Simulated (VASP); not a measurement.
**Ba: density-of-states run**

The run: density-of-states run of Ba (P-1, 1 atom in the cell). Method and program: Kohn-Sham DFT of a periodic cell, SCAN with D4, VASP PAW PBE potentials, recommended, no spin polarisation (VASP 6.6.1).

The structure derives from a Materials Project entry.

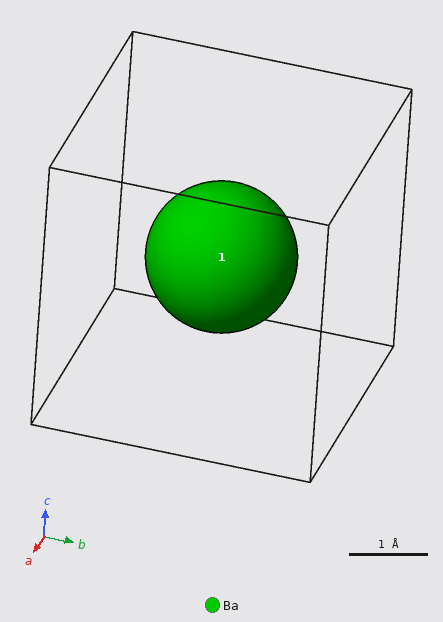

Figure 1. The input geometry (spheres-only view of the cell of the calculation, set on other vectors, seen at an oblique angle; atoms are numbered from 1 in the order of the input).

INCAR:
```
ENCUT = 520.000000
SIGMA = 0.500000
EDIFF = 1.00e-07
ALGO = Normal
METAGGA = SCAN
PREC = Accurate
ISIF = 2
ISMEAR = 1
LORBIT = 11
MAXMIX = 40
NELM = 80
IVDW = 13
LASPH = .TRUE.
LCHARG = .FALSE.
LWAVE = .FALSE.
LMIXTAU = .TRUE.
LREAL = .FALSE.
```

KPOINTS:
```
KPOINTS created by Atomic Simulation Environment
0
Gamma
7 7 7
0 0 0
```

POSCAR:
```
Ba
 1.0000000000000000
     4.0166505700000004    0.1245106400000000   -0.1036784000000000
     0.1245106400000000    3.8711863300000000   -0.1422429600000000
    -0.0934623000000000   -0.1282268500000000    3.7060189399999999
 Ba 
   1
Cartesian
  2.0238494550000001  1.9337350600000001  1.7300487899999999
```

Hardware: 1 thread of Intel Xeon @ 2.50GHz (Skylake/Cascade Lake), 128 GiB of memory available, shared host.

Run as:
```bash
python run.py
```

OSZICAR:
```
N       E                     dE             d eps       ncg     rms          rms(c)
DAV:   1     0.262863847990E+02    0.26286E+02   -0.47147E+03  3104   0.941E+02
DAV:   2    -0.392654595803E+02   -0.65552E+02   -0.64796E+02  3752   0.161E+02
DAV:   3    -0.418300958291E+02   -0.25646E+01   -0.25544E+01  3746   0.418E+01
DAV:   4    -0.419028120292E+02   -0.72716E-01   -0.72620E-01  5031   0.456E+00
DAV:   5    -0.419032606035E+02   -0.44857E-03   -0.44848E-03  4056   0.318E-01    0.279E+00
DAV:   6    -0.388506108651E+02    0.30526E+01   -0.21942E+00  4627   0.959E+00    0.126E+00
DAV:   7    -0.392270597568E+02   -0.37645E+00   -0.24391E+00  3269   0.111E+01    0.759E-01
DAV:   8    -0.392600434561E+02   -0.32984E-01   -0.25971E-01  4780   0.369E+00    0.938E-01
DAV:   9    -0.392069331911E+02    0.53110E-01   -0.22893E-02  4621   0.143E+00    0.539E-01
DAV:  10    -0.392330839198E+02   -0.26151E-01   -0.97380E-02  3574   0.293E+00    0.269E-01
DAV:  11    -0.392859911549E+02   -0.52907E-01   -0.83022E-02  3142   0.235E+00    0.328E-01
DAV:  12    -0.392851421391E+02    0.84902E-03   -0.62541E-03  3335   0.768E-01    0.307E-01
DAV:  13    -0.392847323985E+02    0.40974E-03   -0.31343E-04  5302   0.129E-01    0.299E-01
DAV:  14    -0.392330311336E+02    0.51701E-01   -0.93156E-02  3106   0.227E+00    0.324E-01
DAV:  15    -0.392348546476E+02   -0.18235E-02   -0.12799E-02  3107   0.137E+00    0.326E-01
DAV:  16    -0.392316346854E+02    0.32200E-02   -0.10215E-02  3102   0.168E+00    0.319E-01
DAV:  17    -0.392298129191E+02    0.18218E-02   -0.36903E-03  3135   0.805E-01    0.322E-01
DAV:  18    -0.392298451484E+02   -0.32229E-04   -0.24031E-05  5069   0.348E-02    0.320E-01
DAV:  19    -0.392294976428E+02    0.34751E-03   -0.10463E-04  3172   0.183E-01    0.336E-01
DAV:  20    -0.392343059721E+02   -0.48083E-02   -0.13860E-02  3109   0.133E+00    0.239E-01
DAV:  21    -0.392308459614E+02    0.34600E-02   -0.12936E-02  3112   0.188E+00    0.255E-01
DAV:  22    -0.392337623979E+02   -0.29164E-02   -0.81296E-03  3100   0.151E+00    0.287E-01
DAV:  23    -0.392317087375E+02    0.20537E-02   -0.60073E-03  3097   0.874E-01    0.137E-01
DAV:  24    -0.392330367050E+02   -0.13280E-02   -0.42014E-03  3100   0.831E-01    0.866E-02
DAV:  25    -0.392311940145E+02    0.18427E-02   -0.99788E-03  3100   0.111E+00    0.996E-02
DAV:  26    -0.392304431631E+02    0.75085E-03   -0.50549E-04  4140   0.222E-01    0.106E-01
DAV:  27    -0.392306640863E+02   -0.22092E-03   -0.44460E-04  3122   0.252E-01    0.128E-01
DAV:  28    -0.392322632203E+02   -0.15991E-02   -0.25098E-03  3096   0.641E-01    0.798E-02
DAV:  29    -0.392332615913E+02   -0.99837E-03   -0.54876E-03  3096   0.100E+00    0.567E-02
DAV:  30    -0.392331685080E+02    0.93083E-04   -0.21273E-04  3296   0.187E-01    0.591E-02
DAV:  31    -0.392331507953E+02    0.17713E-04   -0.69266E-05  3274   0.109E-01    0.632E-02
DAV:  32    -0.392330032339E+02    0.14756E-03   -0.80360E-05  3148   0.121E-01    0.628E-02
DAV:  33    -0.392328385089E+02    0.16473E-03   -0.62159E-04  3096   0.381E-01    0.495E-02
DAV:  34    -0.392328415111E+02   -0.30022E-05   -0.59108E-05  3123   0.998E-02    0.423E-02
DAV:  35    -0.392328146384E+02    0.26873E-04   -0.16708E-04  3097   0.180E-01    0.263E-02
DAV:  36    -0.392328386320E+02   -0.23994E-04   -0.97517E-05  3112   0.129E-01    0.256E-02
DAV:  37    -0.392328738947E+02   -0.35263E-04   -0.84790E-05  3101   0.127E-01    0.197E-02
DAV:  38    -0.392328482724E+02    0.25622E-04   -0.82965E-05  3096   0.119E-01    0.174E-02
DAV:  39    -0.392328528192E+02   -0.45468E-05   -0.24907E-05  3163   0.675E-02    0.146E-02
DAV:  40    -0.392328549642E+02   -0.21450E-05   -0.73975E-06  3237   0.375E-02    0.153E-02
DAV:  41    -0.392328558322E+02   -0.86800E-06   -0.35274E-05  3100   0.857E-02    0.114E-02
DAV:  42    -0.392328584513E+02   -0.26191E-05   -0.92531E-06  3154   0.420E-02    0.107E-02
DAV:  43    -0.392328601506E+02   -0.16993E-05   -0.12298E-06  3708   0.138E-02    0.112E-02
DAV:  44    -0.392328632257E+02   -0.30750E-05   -0.65940E-06  3103   0.361E-02    0.922E-03
DAV:  45    -0.392328656718E+02   -0.24461E-05   -0.14019E-05  3098   0.532E-02    0.708E-03
DAV:  46    -0.392328654042E+02    0.26762E-06   -0.39799E-06  3179   0.282E-02    0.588E-03
DAV:  47    -0.392328646835E+02    0.72066E-06   -0.26798E-06  3110   0.222E-02    0.400E-03
DAV:  48    -0.392328641276E+02    0.55590E-06   -0.15222E-06  3168   0.164E-02    0.255E-03
DAV:  49    -0.392328638057E+02    0.32196E-06   -0.85828E-07  3138   0.129E-02    0.137E-03
DAV:  50    -0.392328637013E+02    0.10434E-06   -0.23298E-07  3258   0.691E-03    0.100E-03
DAV:  51    -0.392328635929E+02    0.10843E-06   -0.15415E-07  3146   0.583E-03    0.349E-04
DAV:  52    -0.392328635768E+02    0.16109E-07   -0.11307E-07  3134   0.497E-03
   1 F= -.39274584E+02 E0= -.39294112E+02  d E =0.585854E-01
```

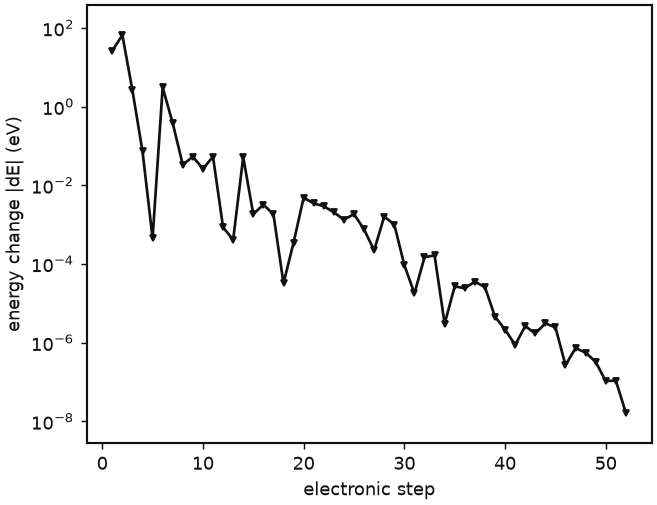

Figure 2. Convergence of the self-consistent field: energy change |dE| against the electronic step. It takes 52 electronic steps. The density is held fixed in the first few steps, and dE rises again when its update begins.

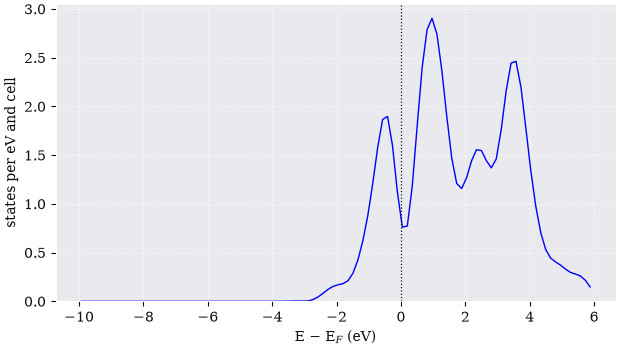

Figure 3. Density of states from the levels on the mesh of the run, whose fine structure reflects that mesh, with energies from the Fermi level of the run. At the top of the window the curve may fall because the computed bands end.

Summary:

```csv
quantity,value
outcome,converged
space group (tolerance 0.01 Å),P-1 (2)
electrons treated,10
free energy,−39.2746 eV
dispersion energy,−0.0417 eV
Fermi energy of the self-consistent step,1.999 eV
gap on the k-point mesh,none (metallic)
pressure,0.35 GPa
largest force (length of the vector),under 0.001 eV/Å
wall time,14 min
peak memory,0.24 GiB
```

Notes:

Settings chosen away from the usual ones: ISMEAR set to 1; SIGMA set to 0.5; MAXMIX set to 40. The settings depart from the standard set-up of this series, which can bear on the numbers.
